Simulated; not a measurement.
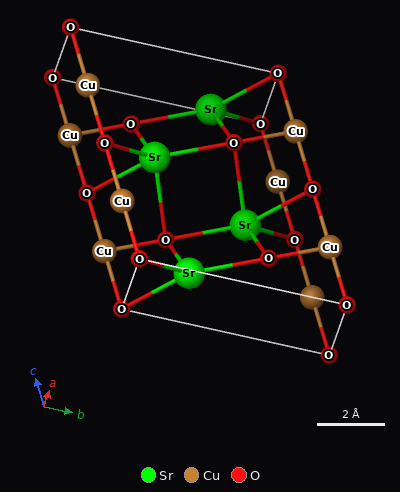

*The input geometry (ball-and-stick view of the reduced cell, seen at an oblique angle).*

# Geometry relaxation of Sr$_{2}$CuO$_{3}$ (part 1 of 2)

Sr$_{2}$CuO$_{3}$ (Immm, 12 atoms in the cell), computed with DFT r2SCAN, scalar-relativistic, plane waves, PAW, spin-polarised.

The structure derives from an entry of the Crystallography Open Database. Figures and captions count atoms from 1; the log counts them from 0 in places.

Input file:
```yaml
crystal:
  lattice:
    - [1.7552459354, -1.9644930283, -6.2931922441]
    - [-1.7552459354, -1.9644930283, -6.2931922441]
    - [0.0, 7.8579721134, 0.0]
  atoms:
    - { symbol: Sr, position: [0.3532200221, -0.6467799779, -0.073389989] }
    - { symbol: Sr, position: [-0.3532200221, -0.3532200221, 0.073389989] }
    - { symbol: Cu, position: [0.0, 0.0, 0.25], spin: 0.5 }
    - { symbol: O, position: [0.154037145, -0.845962855, -0.1729814275] }
    - { symbol: O, position: [-0.154037145, -0.154037145, 0.1729814275] }
    - { symbol: O, position: [0.0, 0.0, 0.0] }
    - { symbol: Sr, position: [0.3532200221, -0.6467799779, 0.426610011] }
    - { symbol: Sr, position: [-0.3532200221, -0.3532200221, 0.573389989] }
    - { symbol: Cu, position: [0.0, 0.0, 0.75], spin: -0.5 }
    - { symbol: O, position: [0.154037145, -0.845962855, 0.3270185725] }
    - { symbol: O, position: [-0.154037145, -0.154037145, 0.6729814275] }
    - { symbol: O, position: [0.0, 0.0, 0.5] }
basis:
  ecutwfc: 500
  ecutrho_ratio: 4
kpoints:
  mp_grid: { grid: [8, 8, 4] }
hamiltonian:
  xc: r2scan
scf:
  occupations: { method: gaussian, width: 0.05 }
output:
  forces: true
  stress: true
  eigenvalues: true
  populations: true
magnetization:
  spin_polarized: true
relax:
  f_tol: 0.01
  max_steps: 30
  cell: { stress_tol: 0.05 }
checkpoint:
  read: start.run
  write: ck
  compress: false
  write_wavefunctions: false
  write_every: 100000
```

Run on 4 threads of Intel Xeon @ 2.70GHz, 189 GiB of memory available, shared host.

Launched with:
```bash
dft run input.yaml --threads 4 --pin off --max-ram 10240MiB --backend cpu --events-out ev --progress --plain --runs-dir out
```

Log:
```
Warning: checkpoint.read: spin seed differs: saved 0c53a0fd6e6e…, current aec20965e3c0…; the loaded state replaces the seed-built initial guess (but the starting_ns of a DFT+U solve that opens without the state's occupation matrices), so the run may converge into the producing seed's basin, or, where the symmetry group that follows from this deck's starting moments and starting_ns does not hold the saved magnetisation, lose that magnetisation at its first build. Where atoms have moved since the state was saved, this difference can also decide whether moments are moved with them. A self-consistent run of this deck without the state starts from its starting moments and, under a DFT+U term, its starting_ns
Engine: dft, x86_64-unknown-linux-gnu
Pseudopotentials: kind: paw
Pseudopotential: Sr, paw, valence charge 10, recommended cutoff 500 eV (meta_gga), Sr.paw
Pseudopotential: Cu, paw, valence charge 19, recommended cutoff 500 eV (meta_gga), Cu.paw
Pseudopotential: O, paw, valence charge 6, recommended cutoff 500 eV (meta_gga), O.paw
Functional definition: r2SCAN
  parameter k0 = 0.174
  parameter k1 = 0.065
  parameter a1 = 4.9479
  exchange = r2scan_x(k0 = k0, k1 = k1, a1 = a1)
  correlation = r2scan_c
Crystal: 12 atoms, lattice volume = 173.600 Å³
Basis set: ecut = 500 eV, 4419 PW (Γ), exchange–correlation on 200×200×240 points (64 copies of the dense FFT grid, shifted against one another)
Bands: 70, of which v1, the nominal top of the filled ones, is band 57 counted from 1 (56 counted from 0)
Symmetry: 4 space group operations
Space group: C2/m (ITA 12), of the structure as read, at distance tolerance 5.6e-5 Å
Magnetic group: BNS 12.63 (UNI 70), of the structure as read, at distance tolerance 5.6e-5 Å
k-points: 78 of 256
Non-local potential: Sr, projectors of the file, l = 0: 3, l = 1: 2, l = 2: 2
Non-local potential: Cu, projectors of the file, l = 0: 3, l = 1: 2, l = 2: 3, l = 3: 1
Non-local potential: O, projectors of the file, l = 0: 2, l = 1: 2, l = 2: 1
PAW form: soft (Blöchl's): semilocal exchange-correlation on the pseudo side does not see the compensation charge
PAW frozen core: Sr, regenerated for the run's functional (the file was generated under x = pbe(κ = 0.804, μ = 0.2195149727645171), c = pbe(β = 0.06672455060314922))
PAW frozen core: Cu, regenerated for the run's functional (the file was generated under x = pbe(κ = 0.804, μ = 0.2195149727645171), c = pbe(β = 0.06672455060314922))
PAW frozen core: O, regenerated for the run's functional (the file was generated under x = pbe(κ = 0.804, μ = 0.2195149727645171), c = pbe(β = 0.06672455060314922))
PAW one-centre angular grid: Sr, 302 points (default); XC on 160 Gauss nodes
PAW one-centre angular grid: Cu, 590 points (default); XC on 160 Gauss nodes
PAW one-centre angular grid: O, 302 points (default); XC on 160 Gauss nodes
Initial density: read from a saved state, or passed on in memory by an earlier SCF of this step, an earlier step, the calling program or the single point that the run made first
Stability of the state it starts from, as read at its close in the collinear treatment: not read, because the mixer in use, unlike msr1, does not test its closes by its own steps (another_mixer); its run was given moments
Starting moments: Σ|m| = 1 μB on 2 of 12 sites; this step starts from the density that it was given
Initial wavefunctions: pseudopotential atomic-orbital guess
Functional: x = r2scan, c = r2scan; τ floored in thin density (d = 2e-4 eV/Å³)
the translation (0, 0, 0.5) carries every atom to within crystal.symmetry.tolerance of an atom of its element with the starting moment reversed, but both spin channels are solved: the run starts from a saved state that isn't shown to keep it, or this solve from the single point that its walk made first
iter 1 solved again at ethr=8.91e-7 eV; its pass at ethr=3.10e-3 eV (dr2=1.02e-3 eV) is discarded
SCF iter   1: F=—  HF=-30906.660994 eV  |F-HF|=—  |Δ(HF+E_count)|=         —  Δρ=1.69e-6 (↑1.69e-6 ↓1.69e-6)  dr2=8.29e-9  dr2_τ=4.82e-10  dr2_m=1.55e-9  M=0.000 μB ∫|m|=1.499 μB  β_m=0.30  ethr=8.91e-7  ⟨swp⟩=3.5  Hψ=83757  notcnv=0
eigensolver tolerance schedule: the retry pair's looser diagonalisation over-reported the residual by 122441.75 of it (diagonalisation noise at an unbounded share of the residual, at the tolerance the schedule requests for it); recorded, not acted on — ethr = c·dr2/N_el stays at c = 1.0e-1
preconditioner: auto → Resta (q_TF=auto, 2.544 Å⁻¹)  ε∞=4.6  [insulator: Δε(μ)=1.101 eV  Ē_g=14.065 eV  σ=0.050 eV  W_gap=1.00  n_scr=50 (ndim 8)  ℏωp=26.7 eV  f_vac=0.014  D(μ)=0.00/eV (n_scr^D=0)  ε∞_Penn≈4.6]
spin=Collinear: Resta preconditioning applied to the charge; magnetization (m = ρ↑ − ρ↓) channel mixes plain (no charge-response kernel on spin).
SCF iter   2: F=—  HF=-30906.660814 eV  |F-HF|=—  |Δ(HF+E_count)|=   1.79e-4  Δρ=1.38e-6 (↑1.37e-6 ↓1.38e-6)  dr2=3.38e-9  dr2_τ=2.46e-10  dr2_m=1.22e-9  M=0.000 μB ∫|m|=1.499 μB  β_m=0.30  ethr=7.28e-12  ⟨swp⟩=11.6  Hψ=63025  notcnv=0  κ⁻¹=1.0e0(r=1)
SCF iter   3: F=-30906.660814 eV  HF=-30906.660814 eV  |F-HF|=2.00e-9  |Δ(HF+E_count)|=  9.82e-10  Δρ=1.09e-6 (↑1.09e-6 ↓1.09e-6)  dr2=1.20e-9  dr2_τ=7.28e-11  dr2_m=1.09e-9  M=0.000 μB ∫|m|=1.499 μB  ethr=2.97e-12  ⟨swp⟩=1.4  Hψ=22716  notcnv=0
SCF 1 converged in 3 iterations: F = -30906.660814 eV  dr2 = 1.20e-9
  greatest PAW one-centre occupation: 1.000 electrons in one spin orbital (limit 2), on the Cu atom at site 8 (counted from 0), in its partial waves of l = 0
relax step   1: F+E_penalty+E_count = -30906.66081427 eV  Δ(F+E_penalty+E_count) = +0.000e0 eV  max|allowed force component| = 6.788e-2 eV/Å  Δτ_max = 0.0000 Å  P = +0.199 GPa  Ω = 173.600 Å³  (3 SCF iters, dr2 threshold 1.00e-7 eV, accepted)
Crystal: 12 atoms, lattice volume = 173.713 Å³
Basis set: ecut = 500 eV, 4425 PW (Γ), exchange–correlation on 200×200×240 points (64 copies of the dense FFT grid, shifted against one another)
Initial density: handed on by an earlier stage of this run
Initial wavefunctions: those handed on with the density
the translation (0, 0, 0.5) carries every atom to within crystal.symmetry.tolerance of an atom of its element with the starting moment reversed, but both spin channels are solved: the run starts from a saved state that isn't shown to keep it, or this solve from the single point that its walk made first
iter 1 solved again at ethr=9.64e-6 eV; its pass at ethr=3.10e-3 eV (dr2=1.10e-2 eV) is discarded
SCF iter   1: F=—  HF=-30906.646988 eV  |F-HF|=—  |Δ(HF+E_count)|=         —  Δρ=1.02e-3 (↑1.02e-3 ↓1.02e-3)  dr2=1.23e-2  dr2_τ=1.03e-2  dr2_m=1.51e-4  M=0.000 μB ∫|m|=1.508 μB  β_m=0.30  ethr=9.64e-6  ⟨swp⟩=3.6  Hψ=55252  notcnv=0  defer=2
preconditioner: auto → Resta (q_TF=auto, 2.543 Å⁻¹)  ε∞=4.6  [insulator: Δε(μ)=1.110 eV  Ē_g=14.043 eV  σ=0.050 eV  W_gap=1.00  n_scr=50 (ndim 8)  ℏωp=26.7 eV  f_vac=0.012  D(μ)=0.00/eV (n_scr^D=0)  ε∞_Penn≈4.6]
spin=Collinear: Resta preconditioning applied to the charge; magnetization (m = ρ↑ − ρ↓) channel mixes plain (no charge-response kernel on spin).
SCF iter   2: F=—  HF=-30906.658937 eV  |F-HF|=—  |Δ(HF+E_count)|=   1.19e-2  Δρ=6.00e-4 (↑6.00e-4 ↓6.00e-4)  dr2=4.47e-3  dr2_τ=3.22e-5  dr2_m=6.93e-5  M=0.000 μB ∫|m|=1.509 μB  β_m=0.30  ethr=9.64e-6  ⟨swp⟩=2.0  Hψ=20558  notcnv=0  κ⁻¹=1.0e0(r=1)
SCF iter   3: F=—  HF=-30906.658039 eV  |F-HF|=—  |Δ(HF+E_count)|=   8.97e-4  Δρ=3.59e-4 (↑3.59e-4 ↓3.59e-4)  dr2=1.45e-3  dr2_τ=5.78e-6  dr2_m=3.79e-5  M=0.000 μB ∫|m|=1.510 μB  β_m=0.30  ethr=3.92e-6  ⟨swp⟩=1.0  Hψ=10922  notcnv=0  κ⁻¹=6.6e-2(r=2)
SCF iter   4: F=—  HF=-30906.657764 eV  |F-HF|=—  |Δ(HF+E_count)|=   2.75e-4  Δρ=1.46e-4 (↑1.46e-4 ↓1.46e-4)  dr2=1.06e-4  dr2_τ=2.45e-6  dr2_m=2.71e-6  M=0.000 μB ∫|m|=1.512 μB  β_m=0.30  ethr=1.27e-6  ⟨swp⟩=2.5  Hψ=17354  notcnv=0  κ⁻¹=8.7e-3(r=3)
SCF iter   5: F=—  HF=-30906.657574 eV  |F-HF|=—  |Δ(HF+E_count)|=   1.91e-4  Δρ=8.91e-5 (↑8.91e-5 ↓8.91e-5)  dr2=3.67e-5  dr2_τ=5.88e-7  dr2_m=1.81e-6  M=0.000 μB ∫|m|=1.512 μB  β_m=0.30  ethr=9.33e-8  ⟨swp⟩=2.4  Hψ=16589  notcnv=0  κ⁻¹=2.0e-3(r=4)
SCF iter   6: F=—  HF=-30906.657571 eV  |F-HF|=—  |Δ(HF+E_count)|=   2.30e-6  Δρ=4.98e-5 (↑4.98e-5 ↓4.98e-5)  dr2=1.20e-5  dr2_τ=1.88e-7  dr2_m=3.83e-7  M=0.000 μB ∫|m|=1.513 μB  β_m=0.30  ethr=3.22e-8  ⟨swp⟩=2.1  Hψ=16542  notcnv=0  κ⁻¹=2.5e-4(r=5)
SCF iter   7: F=—  HF=-30906.657571 eV  |F-HF|=—  |Δ(HF+E_count)|=   3.83e-7  Δρ=1.93e-5 (↑1.93e-5 ↓1.93e-5)  dr2=1.18e-6  dr2_τ=2.09e-8  dr2_m=5.08e-8  M=0.000 μB ∫|m|=1.513 μB  β_m=0.30  ethr=1.05e-9  ⟨swp⟩=6.5  Hψ=56668  notcnv=0  κ⁻¹=1.0e-5(r=6)
SCF iter   8: F=-30906.657571 eV  HF=-30906.657571 eV  |F-HF|=8.43e-8  |Δ(HF+E_count)|=   3.01e-7  Δρ=9.77e-6 (↑9.75e-6 ↓9.77e-6)  dr2=3.79e-7  dr2_τ=1.08e-8  dr2_m=2.26e-8  M=0.000 μB ∫|m|=1.513 μB  ethr=1.03e-9  ⟨swp⟩=5.2  Hψ=42030  notcnv=0
SCF 2 converged in 8 iterations: F = -30906.657571 eV  dr2 = 3.79e-7
[... from here on the iterations of each SCF are left out, up to the last one ...]
relax step   2: F+E_penalty+E_count = -30906.65757108 eV  Δ(F+E_penalty+E_count) = +3.243e-3 eV  max|allowed force component| = 1.670e-1 eV/Å  Δτ_max = 0.0158 Å  P = -0.008 GPa  Ω = 173.713 Å³  energy of the carried Pulay correction = -4.717e-5 eV  (8 SCF iters, dr2 threshold 1.20e-6 eV, rejected (line search))
Crystal: 12 atoms, lattice volume = 173.770 Å³
Basis set: ecut = 500 eV, 4427 PW (Γ), exchange–correlation on 200×200×240 points (64 copies of the dense FFT grid, shifted against one another)
the translation (0, 0, 0.5) carries every atom to within crystal.symmetry.tolerance of an atom of its element with the starting moment reversed, but both spin channels are solved: the run starts from a saved state that isn't shown to keep it, or this solve from the single point that its walk made first
preconditioner: auto → Resta (q_TF=auto, 2.543 Å⁻¹)  ε∞=4.6  [insulator: Δε(μ)=1.107 eV  Ē_g=14.064 eV  σ=0.050 eV  W_gap=1.00  n_scr=50 (ndim 8)  ℏωp=26.7 eV  f_vac=0.014  D(μ)=0.00/eV (n_scr^D=0)  ε∞_Penn≈4.6]
spin=Collinear: Resta preconditioning applied to the charge; magnetization (m = ρ↑ − ρ↓) channel mixes plain (no charge-response kernel on spin).
SCF 3 converged in 14 iterations: F = -30906.663099 eV  dr2 = 7.53e-11
relax step   3: F+E_penalty+E_count = -30906.66309889 eV  Δ(F+E_penalty+E_count) = -2.285e-3 eV  max|allowed force component| = 2.769e-2 eV/Å  Δτ_max = 0.0035 Å  P = -0.011 GPa  Ω = 173.770 Å³  energy of the carried Pulay correction = -7.114e-5 eV  (14 SCF iters, accepted)
Crystal: 12 atoms, lattice volume = 173.725 Å³
Basis set: ecut = 500 eV, 4441 PW (Γ), exchange–correlation on 200×200×240 points (64 copies of the dense FFT grid, shifted against one another)
the translation (0, 0, 0.5) carries every atom to within crystal.symmetry.tolerance of an atom of its element with the starting moment reversed, but both spin channels are solved: the run starts from a saved state that isn't shown to keep it, or this solve from the single point that its walk made first
preconditioner: auto → Resta (q_TF=auto, 2.543 Å⁻¹)  ε∞=4.6  [insulator: Δε(μ)=1.109 eV  Ē_g=14.058 eV  σ=0.050 eV  W_gap=1.00  n_scr=50 (ndim 8)  ℏωp=26.7 eV  f_vac=0.013  D(μ)=0.00/eV (n_scr^D=0)  ε∞_Penn≈4.6]
spin=Collinear: Resta preconditioning applied to the charge; magnetization (m = ρ↑ − ρ↓) channel mixes plain (no charge-response kernel on spin).
SCF 4 converged in 8 iterations: F = -30906.664107 eV  dr2 = 1.05e-8
relax step   4: F+E_penalty+E_count = -30906.66410714 eV  Δ(F+E_penalty+E_count) = -1.008e-3 eV  max|allowed force component| = 1.941e-2 eV/Å  Δτ_max = 0.0036 Å  P = -0.006 GPa  Ω = 173.725 Å³  energy of the carried Pulay correction = -5.228e-5 eV  (8 SCF iters, dr2 threshold 3.19e-7 eV, accepted)
Crystal: 12 atoms, lattice volume = 173.706 Å³
the translation (0, 0, 0.5) carries every atom to within crystal.symmetry.tolerance of an atom of its element with the starting moment reversed, but both spin channels are solved: the run starts from a saved state that isn't shown to keep it, or this solve from the single point that its walk made first
preconditioner: auto → Resta (q_TF=auto, 2.543 Å⁻¹)  ε∞=4.6  [insulator: Δε(μ)=1.115 eV  Ē_g=14.061 eV  σ=0.050 eV  W_gap=1.00  n_scr=50 (ndim 8)  ℏωp=26.7 eV  f_vac=0.013  D(μ)=0.00/eV (n_scr^D=0)  ε∞_Penn≈4.6]
spin=Collinear: Resta preconditioning applied to the charge; magnetization (m = ρ↑ − ρ↓) channel mixes plain (no charge-response kernel on spin).
SCF 5 converged in 7 iterations: F = -30906.664185 eV  dr2 = 4.32e-9
relax step   5: F+E_penalty+E_count = -30906.66418516 eV  Δ(F+E_penalty+E_count) = -7.802e-5 eV  max|allowed force component| = 7.971e-3 eV/Å  Δτ_max = 0.0008 Å  P = -0.006 GPa  Ω = 173.706 Å³  energy of the carried Pulay correction = -4.429e-5 eV  (7 SCF iters, dr2 threshold 2.36e-8 eV, accepted)
Initial wavefunctions: pseudopotential atomic-orbital guess (no wavefunctions were taken with the density)
the translation (0, 0, 0.5) carries every atom to within crystal.symmetry.tolerance of an atom of its element with the starting moment reversed, but both spin channels are solved: the run starts from a saved state that isn't shown to keep it, or this solve from the single point that its walk made first
iter 1 solved again at ethr=8.83e-7 eV; its pass at ethr=3.10e-3 eV (dr2=1.01e-3 eV) is discarded
SCF iter   1: F=—  HF=-30906.664401 eV  |F-HF|=—  |Δ(HF+E_count)|=         —  Δρ=1.82e-5 (↑1.82e-5 ↓1.82e-5)  dr2=6.98e-8  dr2_τ=3.10e-8  dr2_m=8.92e-9  M=0.000 μB ∫|m|=1.524 μB  β_m=0.30  ethr=8.83e-7  ⟨swp⟩=3.6  Hψ=83589  notcnv=0
eigensolver tolerance schedule: the retry pair's looser diagonalisation over-reported the residual by 14418.90 of it (diagonalisation noise at an unbounded share of the residual, at the tolerance the schedule requests for it); recorded, not acted on — ethr = c·dr2/N_el stays at c = 1.0e-1
spin=Collinear: Resta preconditioning applied to the charge; magnetization (m = ρ↑ − ρ↓) channel mixes plain (no charge-response kernel on spin).
SCF iter   2: F=—  HF=-30906.664229 eV  |F-HF|=—  |Δ(HF+E_count)|=   1.72e-4  Δρ=1.29e-5 (↑1.29e-5 ↓1.28e-5)  dr2=3.44e-8  dr2_τ=1.25e-7  dr2_m=4.64e-9  M=0.000 μB ∫|m|=1.524 μB  β_m=0.30  ethr=6.13e-11  ⟨swp⟩=4.0  Hψ=30430  notcnv=0  κ⁻¹=1.0e0(r=1)
SCF iter   3: F=—  HF=-30906.664231 eV  |F-HF|=—  |Δ(HF+E_count)|=   2.19e-6  Δρ=8.90e-6 (↑8.89e-6 ↓8.90e-6)  dr2=1.61e-8  dr2_τ=5.98e-8  dr2_m=2.39e-9  M=0.000 μB ∫|m|=1.524 μB  β_m=0.30  ethr=3.02e-11  ⟨swp⟩=2.0  Hψ=16308  notcnv=0  κ⁻¹=1.2e-1(r=2)
SCF iter   4: F=—  HF=-30906.664233 eV  |F-HF|=—  |Δ(HF+E_count)|=   1.99e-6  Δρ=1.59e-6 (↑1.59e-6 ↓1.45e-6)  dr2=3.33e-9  dr2_τ=1.24e-9  dr2_m=1.71e-10  M=0.000 μB ∫|m|=1.524 μB  β_m=0.30  ethr=1.41e-11  ⟨swp⟩=2.0  Hψ=18540  notcnv=0  κ⁻¹=5.2e-2(r=3)
SCF iter   5: F=—  HF=-30906.664233 eV  |F-HF|=—  |Δ(HF+E_count)|=   4.32e-8  Δρ=3.19e-7 (↑2.56e-7 ↓3.19e-7)  dr2=1.86e-10  dr2_τ=9.19e-12  dr2_m=5.63e-11  M=0.000 μB ∫|m|=1.524 μB  β_m=0.30  ethr=2.92e-12  ⟨swp⟩=2.0  Hψ=16233  notcnv=0  κ⁻¹=2.6e-3(r=4)
SCF iter   6: F=-30906.664233 eV  HF=-30906.664233 eV  |F-HF|=1.53e-10  |Δ(HF+E_count)|=  2.55e-11  Δρ=2.37e-7 (↑2.37e-7 ↓2.26e-7)  dr2=8.41e-11  dr2_τ=8.56e-12  dr2_m=4.34e-11  M=0.000 μB ∫|m|=1.524 μB  ethr=1.00e-12  ⟨swp⟩=7.1  Hψ=39703  notcnv=0
SCF 6 converged in 6 iterations: F = -30906.664233 eV  dr2 = 8.41e-11
relax step   6: F+E_penalty+E_count = -30906.66423319 eV  Δ(F+E_penalty+E_count) = -4.803e-5 eV  max|allowed force component| = 7.916e-3 eV/Å  Δτ_max = 0.0000 Å  P = -0.007 GPa  Ω = 173.706 Å³  stress off target by 4.00e-2 GPa  SCF on the basis re-selected at this cell (its energy is not comparable with the rows above)  (6 SCF iters)
```

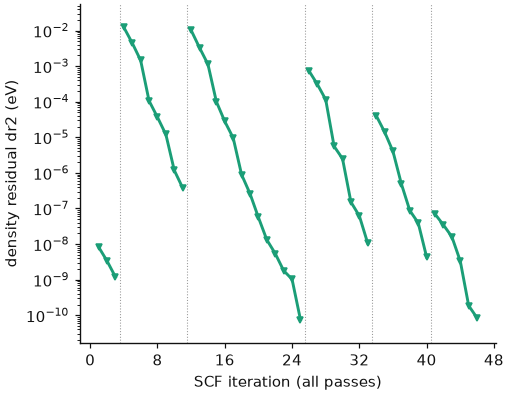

*Convergence of the self-consistent field: density residual dr2 against the SCF iteration. The dotted lines part the SCF passes of the relaxation: geometry steps, rejected trials and re-solves on a re-selected basis.*

The 6 passes take 3 to 14 iterations each, 46 in all.

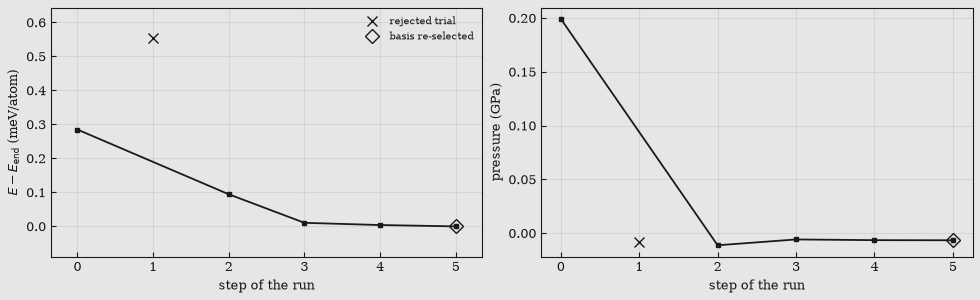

*Progress of the relaxation, step by step (the first geometry is step 0 here and step 1 in the log).*

The largest moves relative to the cell, 0.006 Å, are those of 8 atoms (Sr1, Sr2, O4, O5 and others). Largest moves by element: O 0.006 Å, Sr 0.005 Å. Cu stays in place. Over 4 geometry steps the energy falls by 0.3 meV per atom. The largest force component goes from 0.068 to 0.0079 eV/Å. The pressure goes from 0.20 to −0.01 GPa. The line search rejected the trial step at point 1 (counted from 0) and went back. A last SCF at the same geometry on a re-selected plane-wave basis shifts the energy by next to nothing (0.0 meV per atom). (Atoms are counted from 1 in the order of the input.)

```
basis re-selected at this cell: Δ(F+E_penalty+E_count) = -4.803e-5 eV, ΔP = -0.000 GPa vs the last step (what re-selecting the basis moved, of the pressure what is left beyond the Pulay correction that the steps carried, after the strain that the cell walked since its last selection, with what the two solves' SCF thresholds leave and, on support functions, any second-order correction that the steps lacked; it is no measure of the basis error at this ecutwfc). This SCF's stress stands 4.00e-2 GPa from its target on what of the cell is left free (relax.cell.stress_tol is 5.00e-2 GPa) and its largest allowed force component is 7.92e-3 eV/Å (relax.f_tol is 1.00e-2 eV/Å): within both
SCF converged after 6 iterations
Stability not checked: this state was not tested for a lower state beside it, because the mixer in use, unlike msr1, does not test its closes by its own steps (another_mixer; see scf.mixing.algorithm and scf.lower_state_search)
Magnetization: 0.0000 μB (57.0000 up, 57.0000 down)
Absolute magnetization: 1.5095 μB (∫|ρ↑−ρ↓|, with the PAW one-centre terms)
Spin contamination: 0.5636 ħ² per cell (⟨S²⟩ above its minimum at these occupations)
```

The r2SCAN cell relaxation behind this (12 atoms in its input) took 7.2 min of wall time on 4 threads of Intel Xeon at 2.7 GHz. The machine was shared with other jobs. The program was a development build.
